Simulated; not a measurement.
# TaRu: energy landscapes, part 2 of 2

The task, for TaRu: break the symmetry and see whether a relaxation comes back and disturb the structure and relax it again.

DFT r2SCAN, scalar-relativistic, plane waves, PAW. The steps go on from the part before.

## 10. Relaxation of the disturbed structure

File input.yaml:

```yaml
crystal:
  lattice:
    - [2.9887107666, -0.1150545402, -0.0627570237]
    - [-0.1150545402, 3.3735589413, -0.1422985103]
    - [-0.0699785532, -0.1586729784, 3.4959359668]
  atoms:
    - { symbol: Ta, position: [0.5672357404, 0.6232876473, 0.4312000077] }
    - { symbol: Ru, position: [-0.0672357404, -0.1232876473, 0.0687999923] }
basis:
  ecutwfc: 500
kpoints:
  mp_grid: { grid: [12, 12, 10] }
hamiltonian:
  xc: r2scan
scf:
  occupations: { method: gaussian, width: 0.15 }
output:
  forces: true
  stress: true
  eigenvalues: true
relax:
  adjacent_minimum: "off"
  f_tol: 0.01
  max_steps: 80
  cell: { stress_tol: 0.1 }
```

Command:

```bash
> dft run input.yaml --threads 1 --pin off --max-ram 2560MiB --backend cpu --events-out ev --progress --plain --runs-dir out
```

Standard output:

```text
Warning: RAYON_NUM_THREADS=1 ignored (pool sized by the plan → 1); use --threads N
Engine: dft, x86_64-unknown-linux-gnu
Pseudopotentials: kind: paw
Pseudopotential: Ta, paw, valence charge 13, recommended cutoff 500 eV (meta_gga), Ta.paw
Pseudopotential: Ru, paw, valence charge 16, recommended cutoff 500 eV (meta_gga), Ru.paw
Functional definition: r2SCAN
  parameter k0 = 0.174
  parameter k1 = 0.065
  parameter a1 = 4.9479
  exchange = r2scan_x(k0 = k0, k1 = k1, a1 = a1)
  correlation = r2scan_c
Crystal: 2 atoms, lattice volume = 35.117 Å³
Basis set: ecut = 500 eV, 897 PW (Γ), exchange–correlation on 96×100×108 points (64 copies of the dense FFT grid, shifted against one another)
Bands: 19, of which v1, the nominal top of the filled ones, is band 15 counted from 1 (14 counted from 0)
Symmetry: 1 space group operations
Space group: P1 (ITA 1), of the structure as read, at distance tolerance 3.3e-5 Å
k-points: 724 of 1440 (time reversal used)
Non-local potential: Ta, projectors of the file, l = 0: 3, l = 1: 2, l = 2: 2, l = 3: 1
Non-local potential: Ru, projectors of the file, l = 0: 3, l = 1: 2, l = 2: 2, l = 3: 1
PAW form: soft (Blöchl's): semilocal exchange-correlation on the pseudo side does not see the compensation charge
PAW frozen core: Ta, regenerated for the run's functional (the file was generated under x = pbe(κ = 0.804, μ = 0.2195149727645171), c = pbe(β = 0.06672455060314922))
PAW frozen core: Ru, regenerated for the run's functional (the file was generated under x = pbe(κ = 0.804, μ = 0.2195149727645171), c = pbe(β = 0.06672455060314922))
PAW one-centre angular grid: Ta, 590 points (default); XC on 160 Gauss nodes
PAW one-centre angular grid: Ru, 590 points (default); XC on 160 Gauss nodes
Initial density: superposition of atomic densities (neutral atoms: chi_scale 0, normalization atom), corrected by the library's trained network
Initial wavefunctions: pseudopotential atomic-orbital guess
Functional: x = r2scan, c = r2scan; τ floored in thin density (d = 2e-4 eV/Å³)
SCF iter   1: F=—  HF=-15831.641712 eV  |F-HF|=—  |Δ(HF+E_count)|=         —  Δρ=1.56e-2  dr2=5.48e-2  dr2_τ=1.53e-1  ethr=1.77e-3  ⟨swp⟩=5.1  Hψ=62249  notcnv=0
preconditioner: auto → none  [metal: Δε(μ)=0.000 eV  Ē_g=6.738 eV  σ=0.150 eV  W_gap=0.00  n_scr=8 (ndim 8)  ℏωp=22.6 eV  f_vac=0.000  D(μ)=1.95/eV (n_scr^D=18)  sad-step TF]
SCF iter   2: F=—  HF=-15831.654704 eV  |F-HF|=—  |Δ(HF+E_count)|=   1.30e-2  Δρ=9.28e-3  dr2=1.68e-2  dr2_τ=1.06e-3  ethr=1.89e-4  ⟨swp⟩=1.5  Hψ=22899  notcnv=0
SCF iter   3: F=—  HF=-15831.664997 eV  |F-HF|=—  |Δ(HF+E_count)|=   1.03e-2  Δρ=7.52e-3  dr2=3.27e-2  dr2_τ=2.66e-3  ethr=5.78e-5  ⟨swp⟩=2.0  Hψ=24287  notcnv=0
SCF iter   4: F=—  HF=-15831.661059 eV  |F-HF|=—  |Δ(HF+E_count)|=   3.94e-3  Δρ=3.13e-3  dr2=5.27e-3  dr2_τ=3.73e-4  ethr=5.78e-5  ⟨swp⟩=2.0  Hψ=18484  notcnv=0
SCF iter   5: F=—  HF=-15831.660501 eV  |F-HF|=—  |Δ(HF+E_count)|=   5.57e-4  Δρ=9.71e-4  dr2=2.77e-4  dr2_τ=1.26e-5  ethr=1.82e-5  ⟨swp⟩=1.3  Hψ=15373  notcnv=0
SCF iter   6: F=—  HF=-15831.660560 eV  |F-HF|=—  |Δ(HF+E_count)|=   5.87e-5  Δρ=1.47e-4  dr2=5.18e-6  dr2_τ=1.82e-6  ethr=9.55e-7  ⟨swp⟩=2.1  Hψ=19810  notcnv=0
SCF iter   7: F=—  HF=-15831.660564 eV  |F-HF|=—  |Δ(HF+E_count)|=   3.56e-6  Δρ=6.34e-5  dr2=1.33e-6  dr2_τ=1.10e-7  ethr=1.79e-8  ⟨swp⟩=2.0  Hψ=24016  notcnv=0  defer=16
SCF iter   8: F=—  HF=-15831.660564 eV  |F-HF|=—  |Δ(HF+E_count)|=   2.17e-7  Δρ=1.55e-5  dr2=1.10e-7  dr2_τ=1.05e-8  ethr=4.59e-9  ⟨swp⟩=2.0  Hψ=18377  notcnv=0  defer=16
SCF iter   9: F=-15831.660564 eV  HF=-15831.660564 eV  |F-HF|=7.77e-10  |Δ(HF+E_count)|=   1.68e-9  Δρ=5.02e-6  dr2=7.18e-9  dr2_τ=7.82e-10  ethr=3.45e-10  ⟨swp⟩=5.4  Hψ=52624  notcnv=0
SCF 1 converged in 9 iterations: F = -15831.660564 eV  dr2 = 7.18e-9
relax step   1: F+E_penalty+E_count = -15831.66056380 eV  Δ(F+E_penalty+E_count) = +0.000e0 eV  max|allowed force component| = 8.750e0 eV/Å  Δτ_max = 0.0000 Å  P = +52.736 GPa  Ω = 35.117 Å³  (9 SCF iters, dr2 threshold 1.00e-7 eV, accepted)
Crystal: 2 atoms, lattice volume = 37.016 Å³
Basis set: ecut = 500 eV, 945 PW (Γ), exchange–correlation on 96×100×108 points (64 copies of the dense FFT grid, shifted against one another)
Initial density: handed on by an earlier stage of this run
Initial wavefunctions: those handed on with the density
iter 1 solved again at ethr=2.22e-3 eV; its pass at ethr=3.10e-3 eV (dr2=6.44e-1 eV) is discarded
SCF iter   1: F=—  HF=-15833.142618 eV  |F-HF|=—  |Δ(HF+E_count)|=         —  Δρ=4.18e-2  dr2=6.42e-1  dr2_τ=9.10e0  ethr=2.22e-3  ⟨swp⟩=1.0  Hψ=78941  notcnv=0
preconditioner: auto → none  [metal: Δε(μ)=0.005 eV  Ē_g=5.354 eV  σ=0.150 eV  W_gap=0.02  n_scr=8 (ndim 8)  ℏωp=22.0 eV  f_vac=0.000  D(μ)=2.29/eV (n_scr^D=24)]
SCF iter   2: F=—  HF=-15834.693752 eV  |F-HF|=—  |Δ(HF+E_count)|=    1.55e0  Δρ=2.07e-2  dr2=1.52e-1  dr2_τ=1.98e-2  ethr=2.22e-3  ⟨swp⟩=2.8  Hψ=27465  notcnv=0
SCF iter   3: F=—  HF=-15834.668004 eV  |F-HF|=—  |Δ(HF+E_count)|=   2.57e-2  Δρ=1.26e-2  dr2=3.80e-2  dr2_τ=4.12e-3  ethr=5.25e-4  ⟨swp⟩=2.1  Hψ=25490  notcnv=0  defer=28
SCF iter   4: F=—  HF=-15834.706204 eV  |F-HF|=—  |Δ(HF+E_count)|=   3.82e-2  Δρ=2.19e-2  dr2=3.11e-1  dr2_τ=2.32e-2  ethr=1.31e-4  ⟨swp⟩=3.0  Hψ=28252  notcnv=0  defer=28  recentre
SCF iter   5: F=—  HF=-15834.676969 eV  |F-HF|=—  |Δ(HF+E_count)|=   2.92e-2  Δρ=3.99e-3  dr2=5.21e-3  dr2_τ=4.99e-4  ethr=1.31e-4  ⟨swp⟩=2.0  Hψ=21615  notcnv=0  defer=28
SCF iter   6: F=—  HF=-15834.676533 eV  |F-HF|=—  |Δ(HF+E_count)|=   4.35e-4  Δρ=1.25e-3  dr2=3.49e-4  dr2_τ=4.69e-5  ethr=1.80e-5  ⟨swp⟩=2.0  Hψ=20825  notcnv=0  defer=28
SCF iter   7: F=—  HF=-15834.676617 eV  |F-HF|=—  |Δ(HF+E_count)|=   8.39e-5  Δρ=2.79e-4  dr2=1.41e-5  dr2_τ=1.02e-6  ethr=1.20e-6  ⟨swp⟩=2.6  Hψ=23508  notcnv=0  defer=28
SCF iter   8: F=—  HF=-15834.676625 eV  |F-HF|=—  |Δ(HF+E_count)|=   8.02e-6  Δρ=5.97e-5  dr2=1.15e-6  dr2_τ=2.04e-7  ethr=4.87e-8  ⟨swp⟩=2.5  Hψ=23503  notcnv=0  defer=29
SCF iter   9: F=-15834.676625 eV  HF=-15834.676625 eV  |F-HF|=4.68e-9  |Δ(HF+E_count)|=   5.54e-8  Δρ=1.74e-5  dr2=7.06e-8  dr2_τ=1.24e-8  ethr=6.90e-10  ⟨swp⟩=6.2  Hψ=64513  notcnv=0
SCF 2 converged in 9 iterations: F = -15834.676625 eV  dr2 = 7.06e-8
relax step   2: F+E_penalty+E_count = -15834.67662526 eV  Δ(F+E_penalty+E_count) = -3.016e0 eV  max|allowed force component| = 1.396e0 eV/Å  Δτ_max = 0.1946 Å  P = -7.450 GPa  Ω = 37.016 Å³  energy of the carried Pulay correction = -1.021e-3 eV  (9 SCF iters, dr2 threshold 2.00e-7 eV, accepted)
Crystal: 2 atoms, lattice volume = 33.620 Å³
Basis set: ecut = 500 eV, 861 PW (Γ), exchange–correlation on 96×100×108 points (64 copies of the dense FFT grid, shifted against one another)
iter 1 solved again at ethr=2.17e-3 eV; its pass at ethr=3.10e-3 eV (dr2=6.30e-1 eV) is discarded
SCF iter   1: F=—  HF=-15834.723767 eV  |F-HF|=—  |Δ(HF+E_count)|=         —  Δρ=3.60e-2  dr2=6.26e-1  dr2_τ=1.68e0  ethr=2.17e-3  ⟨swp⟩=1.0  Hψ=77088  notcnv=0
preconditioner: auto → none  [metal: Δε(μ)=0.002 eV  Ē_g=5.720 eV  σ=0.150 eV  W_gap=0.01  n_scr=8 (ndim 8)  ℏωp=23.1 eV  f_vac=0.000  D(μ)=2.06/eV (n_scr^D=22)]
SCF iter   2: F=—  HF=-15835.669078 eV  |F-HF|=—  |Δ(HF+E_count)|=   9.45e-1  Δρ=8.63e-2  dr2=4.56e0  dr2_τ=3.71e-1  ethr=2.16e-3  ⟨swp⟩=3.1  Hψ=28304  notcnv=0  defer=8  recentre
SCF iter   3: F=—  HF=-15835.099874 eV  |F-HF|=—  |Δ(HF+E_count)|=   5.69e-1  Δρ=1.20e-2  dr2=1.61e-2  dr2_τ=1.33e-3  ethr=2.16e-3  ⟨swp⟩=2.3  Hψ=27507  notcnv=0  defer=18
SCF iter   4: F=—  HF=-15835.105562 eV  |F-HF|=—  |Δ(HF+E_count)|=   5.69e-3  Δρ=4.81e-3  dr2=7.63e-3  dr2_τ=1.06e-3  ethr=5.56e-5  ⟨swp⟩=2.2  Hψ=24045  notcnv=0  defer=17
SCF iter   5: F=—  HF=-15835.105392 eV  |F-HF|=—  |Δ(HF+E_count)|=   1.70e-4  Δρ=1.33e-3  dr2=5.22e-4  dr2_τ=3.53e-5  ethr=2.63e-5  ⟨swp⟩=1.0  Hψ=13745  notcnv=0  defer=17
SCF iter   6: F=—  HF=-15835.105391 eV  |F-HF|=—  |Δ(HF+E_count)|=   9.06e-7  Δρ=2.50e-4  dr2=1.94e-5  dr2_τ=1.75e-6  ethr=1.80e-6  ⟨swp⟩=2.5  Hψ=20191  notcnv=0  defer=17
SCF iter   7: F=—  HF=-15835.105393 eV  |F-HF|=—  |Δ(HF+E_count)|=   1.73e-6  Δρ=1.06e-4  dr2=3.74e-6  dr2_τ=2.64e-7  ethr=6.67e-8  ⟨swp⟩=2.2  Hψ=18736  notcnv=0  defer=17
SCF iter   8: F=—  HF=-15835.105393 eV  |F-HF|=—  |Δ(HF+E_count)|=   9.68e-8  Δρ=3.78e-5  dr2=4.37e-7  dr2_τ=3.66e-8  ethr=1.29e-8  ⟨swp⟩=2.3  Hψ=18923  notcnv=0  defer=17
SCF iter   9: F=-15835.105393 eV  HF=-15835.105393 eV  |F-HF|=4.52e-9  |Δ(HF+E_count)|=   8.62e-8  Δρ=7.08e-6  dr2=1.56e-8  dr2_τ=1.48e-9  ethr=6.90e-10  ⟨swp⟩=5.1  Hψ=53072  notcnv=0
SCF 3 converged in 9 iterations: F = -15835.105393 eV  dr2 = 1.56e-8
relax step   3: F+E_penalty+E_count = -15835.10539296 eV  Δ(F+E_penalty+E_count) = -4.288e-1 eV  max|allowed force component| = 1.173e0 eV/Å  Δτ_max = 0.0866 Å  P = +1.147 GPa  Ω = 33.620 Å³  energy of the carried Pulay correction = +8.451e-4 eV  (9 SCF iters, dr2 threshold 2.00e-7 eV, accepted)
[... 13 lines left out ...]
relax step   4: F+E_penalty+E_count = -15835.42015108 eV  Δ(F+E_penalty+E_count) = -3.148e-1 eV  max|allowed force component| = 1.261e0 eV/Å  Δτ_max = 0.0815 Å  P = +6.706 GPa  Ω = 31.682 Å³  energy of the carried Pulay correction = +1.995e-3 eV  (8 SCF iters, dr2 threshold 2.00e-7 eV, accepted)
[... 13 lines left out ...]
relax step   5: F+E_penalty+E_count = -15835.64103572 eV  Δ(F+E_penalty+E_count) = -2.209e-1 eV  max|allowed force component| = 6.560e-1 eV/Å  Δτ_max = 0.1269 Å  P = +14.085 GPa  Ω = 30.106 Å³  energy of the carried Pulay correction = +2.982e-3 eV  (8 SCF iters, dr2 threshold 2.00e-7 eV, accepted)
[... 14 lines left out ...]
relax step   6: F+E_penalty+E_count = -15835.70157516 eV  Δ(F+E_penalty+E_count) = -6.054e-2 eV  max|allowed force component| = 1.503e-1 eV/Å  Δτ_max = 0.0378 Å  P = -3.004 GPa  Ω = 31.876 Å³  energy of the carried Pulay correction = +1.878e-3 eV  (9 SCF iters, dr2 threshold 2.00e-7 eV, accepted)
[... 12 lines left out ...]
relax step   7: F+E_penalty+E_count = -15835.73670125 eV  Δ(F+E_penalty+E_count) = -3.513e-2 eV  max|allowed force component| = 6.378e-3 eV/Å  Δτ_max = 0.0195 Å  P = +0.195 GPa  Ω = 31.433 Å³  energy of the carried Pulay correction = +2.148e-3 eV  (7 SCF iters, dr2 threshold 2.00e-7 eV, accepted)
[... 10 lines left out ...]
relax step   8: F+E_penalty+E_count = -15835.73679603 eV  Δ(F+E_penalty+E_count) = -9.478e-5 eV  max|allowed force component| = 4.056e-4 eV/Å  Δτ_max = 0.0006 Å  P = +0.056 GPa  Ω = 31.445 Å³  energy of the carried Pulay correction = +2.141e-3 eV  (6 SCF iters, dr2 threshold 2.00e-7 eV, accepted)
[... 9 lines left out ...]
relax step   9: F+E_penalty+E_count = -15835.73681227 eV  Δ(F+E_penalty+E_count) = -1.625e-5 eV  max|allowed force component| = 5.560e-5 eV/Å  Δτ_max = 0.0001 Å  P = +0.002 GPa  Ω = 31.453 Å³  energy of the carried Pulay correction = +2.136e-3 eV  (5 SCF iters, dr2 threshold 1.06e-7 eV, accepted)
Basis set: ecut = 500 eV, 805 PW (Γ), exchange–correlation on 96×96×100 points (64 copies of the dense FFT grid, shifted against one another)
Initial wavefunctions: pseudopotential atomic-orbital guess (no wavefunctions were taken with the density)
iter 1 solved again at ethr=8.03e-8 eV; its pass at ethr=3.10e-3 eV (dr2=2.33e-5 eV) is discarded
SCF iter   1: F=—  HF=-15835.735408 eV  |F-HF|=—  |Δ(HF+E_count)|=         —  Δρ=4.53e-4  dr2=5.41e-6  dr2_τ=6.32e-5  ethr=8.03e-8  ⟨swp⟩=3.0  Hψ=100208  notcnv=0
SCF iter   2: F=—  HF=-15835.735460 eV  |F-HF|=—  |Δ(HF+E_count)|=   5.16e-5  Δρ=2.24e-4  dr2=2.60e-6  dr2_τ=3.98e-6  ethr=1.86e-8  ⟨swp⟩=2.5  Hψ=24527  notcnv=0
SCF iter   3: F=—  HF=-15835.735478 eV  |F-HF|=—  |Δ(HF+E_count)|=   1.81e-5  Δρ=2.04e-4  dr2=2.01e-5  dr2_τ=1.97e-6  ethr=8.96e-9  ⟨swp⟩=2.1  Hψ=22399  notcnv=0  recentre
SCF iter   4: F=—  HF=-15835.735478 eV  |F-HF|=—  |Δ(HF+E_count)|=   1.69e-7  Δρ=2.46e-5  dr2=2.89e-8  dr2_τ=3.87e-8  ethr=8.96e-9  ⟨swp⟩=2.0  Hψ=18738  notcnv=0
SCF iter   5: F=—  HF=-15835.735478 eV  |F-HF|=—  |Δ(HF+E_count)|=   1.81e-7  Δρ=3.90e-6  dr2=3.23e-9  dr2_τ=1.35e-9  ethr=9.96e-11  ⟨swp⟩=2.0  Hψ=24225  notcnv=0
SCF iter   6: F=—  HF=-15835.735478 eV  |F-HF|=—  |Δ(HF+E_count)|=  9.91e-10  Δρ=1.01e-6  dr2=1.09e-10  dr2_τ=4.22e-11  ethr=1.11e-11  ⟨swp⟩=2.0  Hψ=19031  notcnv=0
SCF iter   7: F=-15835.735478 eV  HF=-15835.735478 eV  |F-HF|=0.00e0  |Δ(HF+E_count)|=  2.04e-10  Δρ=2.24e-7  dr2=6.39e-12  dr2_τ=1.81e-12  ethr=1.00e-12  ⟨swp⟩=4.7  Hψ=49789  notcnv=0
SCF 10 converged in 7 iterations: F = -15835.735478 eV  dr2 = 6.39e-12
relax step  10: F+E_penalty+E_count = -15835.73547800 eV  Δ(F+E_penalty+E_count) = +1.334e-3 eV  max|allowed force component| = 6.196e-5 eV/Å  Δτ_max = 0.0000 Å  P = -0.031 GPa  Ω = 31.453 Å³  stress off target by 5.44e-2 GPa  SCF on the basis re-selected at this cell (its energy is not comparable with the rows above)  (7 SCF iters)
basis re-selected at this cell: Δ(F+E_penalty+E_count) = +1.334e-3 eV, ΔP = -0.033 GPa vs the last step (what re-selecting the basis moved, of the pressure what is left beyond the Pulay correction that the steps carried, after the strain that the cell walked since its last selection, with what the two solves' SCF thresholds leave and, on support functions, any second-order correction that the steps lacked; it is no measure of the basis error at this ecutwfc). The dense FFT grid was sized anew with the basis: this SCF ran on 24×24×25 points, the steps before it on 24×25×27, so part of this shift can come from that change (see relax.cell in the input reference). This SCF's stress stands 5.44e-2 GPa from its target on what of the cell is left free (relax.cell.stress_tol is 1.00e-1 GPa) and its largest allowed force component is 6.20e-5 eV/Å (relax.f_tol is 1.00e-2 eV/Å): within both
SCF converged after 7 iterations
Free energy (F): -15835.735478 eV
Harris-Foulkes:  -15835.735478 eV  (|F-HF|=0.00e0)
Internal energy: -15835.711328 eV  (E = F + TS)
E sigma→0 (E₀):  -15835.723403 eV
Entropy (-TS):   -0.024150 eV (-12.075 meV/atom)
Fermi energy:    21.499444 eV
--- Per-component energies (eV) ---
  E_band       = -197.499072
  E_kinetic    = 881.369551
  E_local      = -1915.483822  (includes V_loc(G=0)·N_el)
  E_nonlocal   = 357.243125
  E_hartree    = 643.903252
  E_xc         = -389.090743
  E_vxc        = -489.609287  (∫ρ·V_xc dr)
  E_paw        = -11901.871328  (= ΣΔE_a)
  E_vpaw       = -348.885617  (= ΣTr[D̂ρ^β])
  E_aug_tail   = 0.000161  (compensation charges beyond the density's cutoff)
  E_vtau       = 30.060345  (kinetic-family band-sum trace: ∫τ·v_τ [+ j·A + Jᵃ·Aᵃ] dr)
  E_ewald      = -3510.714287
  E_core_change = -1.067236  (= ΣΔE_core)
  E_smearing   = -0.024150  (= −TS)
  E_closure    = 0.000000  (closes the sum)
  Σ components = -15835.735478   (vs F -15835.735478, Δ=0.00e0)
--- Forces (eV/Å), atoms counted from 1 ---
  atom   1  Ta    -0.00000180    -0.00004379    -0.00006032
  atom   2  Ru     0.00000171     0.00004383     0.00006360
  max |Σ_I F_I| component: 3.28e-6 eV/Å
--- Stress (GPa, compression-positive) ---
       -0.014403       0.012236       0.007860
        0.012236      -0.046209       0.012028
        0.007860       0.012028      -0.032077
  P = ⅓ Tr σ = -0.0309 GPa (-0.309 kbar)
--- Band table (eV; the first three rows and the last of 724) ---
  k-point 0: bands = ["-53.6777", "-48.8527", "-22.8943", "-22.8478", "-22.8474", "-14.6116", "-14.4651", "-14.4648", "12.3433", "15.3273", "15.5740", "18.9564", "18.9593", "19.8556", "21.9996", "23.4542", "26.0296", "26.0863", "26.0889"]
  k-point 1: bands = ["-53.6771", "-48.8527", "-22.8979", "-22.8466", "-22.8462", "-14.6320", "-14.4664", "-14.4660", "12.5456", "15.4633", "15.6757", "18.9861", "18.9889", "19.9082", "21.7542", "23.4162", "25.5418", "25.5441", "25.9158"]
  k-point 2: bands = ["-53.6757", "-48.8525", "-22.9071", "-22.8435", "-22.8431", "-14.6850", "-14.4696", "-14.4693", "13.1271", "15.8250", "15.9755", "19.0784", "19.0808", "20.0539", "21.1014", "23.2218", "24.4633", "24.4652", "25.6138"]
  k-point 723: bands = ["-53.6444", "-48.8016", "-22.9968", "-22.9967", "-22.9000", "-14.9020", "-14.9017", "-14.7210", "17.2755", "17.7702", "17.7713", "18.0935", "18.7579", "18.7597", "21.1601", "21.9206", "25.5282", "26.8965", "29.6377"]
--- Relaxed structure (9 steps of the walk, 9 accepted, 1 SCFs on fresh bases) ---
  F+E_penalty+E_count = -15835.73547800 eV   max|allowed force component| = 6.196e-5 eV/Å   (the final SCF, on the basis selected at the relaxed cell)
  cell:  # Å, volume = 31.4527 Å³
    - [3.0448486220413615, -0.00026139451953669304, -0.00013629400812670972]
    - [-0.0002760226300094451, 3.0452818326004394, -0.000196938331675528]
    - [-0.00022572479331214867, -0.0003596759271158878, 3.3920642477814016]
  atoms:
    - { symbol: Ta, position: [0.5000000508245125, 0.5000012598679191, 0.500001661090493] }
    - { symbol: Ru, position: [-5.0824512524580134e-8, -1.259867919116217e-6, -1.661090492926953e-6] }
```

Run time: 8.1 min. Hardware: 1 thread of AMD EPYC 9R45 (Zen 5), shared host; peak memory 1.1 GiB.

Relaxation path:

| step | energy from step 1 (eV/cell) | largest force component (eV/Å) | pressure (GPa) | volume (Å³) |
| --- | --- | --- | --- | --- |
| 1 | 0.0000 | 8.7504 | 52.74 | 35.12 |
| 2 | -3.0161 | 1.3955 | -7.45 | 37.02 |
| 3 | -3.4448 | 1.1733 | 1.15 | 33.62 |
| 4 | -3.7596 | 1.2605 | 6.71 | 31.68 |
| 5 | -3.9805 | 0.6560 | 14.09 | 30.11 |
| 6 | -4.0410 | 0.1503 | -3.00 | 31.88 |
| 7 | -4.0761 | 0.0064 | 0.20 | 31.43 |
| 8 | -4.0762 | 0.0004 | 0.06 | 31.44 |
| 9 | -4.0762 | 0.0001 | 0.00 | 31.45 |
| 10 | -4.0749 | 0.0001 | -0.03 | 31.45 |

Step 1 is the start. Step 10 repeats the geometry before it on a plane-wave basis chosen anew for that cell, so its energy need not be comparable with the rows above.

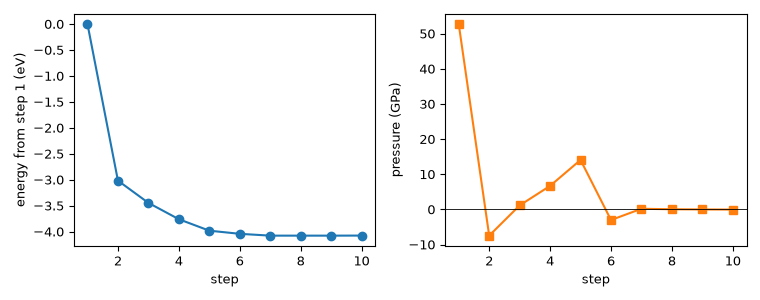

Energy and pressure along the relaxation.

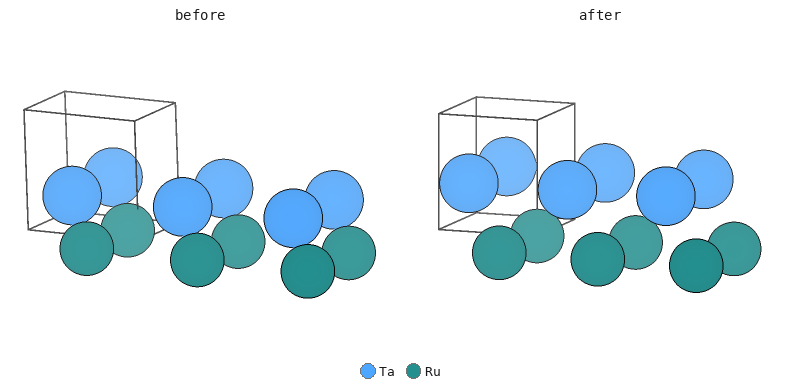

Before and after, at one scale.

|  | before | after | change |
| --- | --- | --- | --- |
| a (Å) | 2.992 | 3.045 | +1.8 % |
| b (Å) | 3.379 | 3.045 | -9.9 % |
| c (Å) | 3.500 | 3.392 | -3.1 % |
| α (°) | 94.97 | 90.01 | -5.2 % |
| β (°) | 92.25 | 90.01 | -2.4 % |
| γ (°) | 94.10 | 90.01 | -4.3 % |
| volume (Å³/atom) | 17.56 | 15.73 | -10.4 % |
| shortest distance (Å) | 1.924 | 2.741 | +42.5 % |
| space group (0.01 Å) | P1 | P4/mmm | changed |

## 11. Results

The summary covers parts 1 to 2. Changes of volume or cell count from the first structure of part 1.

```
                                                                               quantity                                                    value
                        cost of the disturbance (symmetry broken, then relaxed, step 8)                                          2037.4 meV/atom
      end of the relaxation, from the reference (symmetry broken, then relaxed, step 8)                                            -0.0 meV/atom
                              final space group (symmetry broken, then relaxed, step 8)              P4/mmm (tolerance 0.05 Å; reference P4/mmm)
                                  volume change (symmetry broken, then relaxed, step 8)                                                  +0.06 %
step 3, run with dispersion d3bjatm, accuracy medium, ecutwfc left out (against step 2)  -226.8 meV/atom; the pressure goes from 0.1 to -1.5 GPa
                                     step 7, run with n_extra_bands 16 (against step 6)                                             0.0 meV/atom
```

**Reading.** Symmetry broken, then relaxed, step 8: it comes back to the reference (within 1.5 meV/atom), so the structure resists this disturbance. The runs treat Ta without spin-orbit coupling.
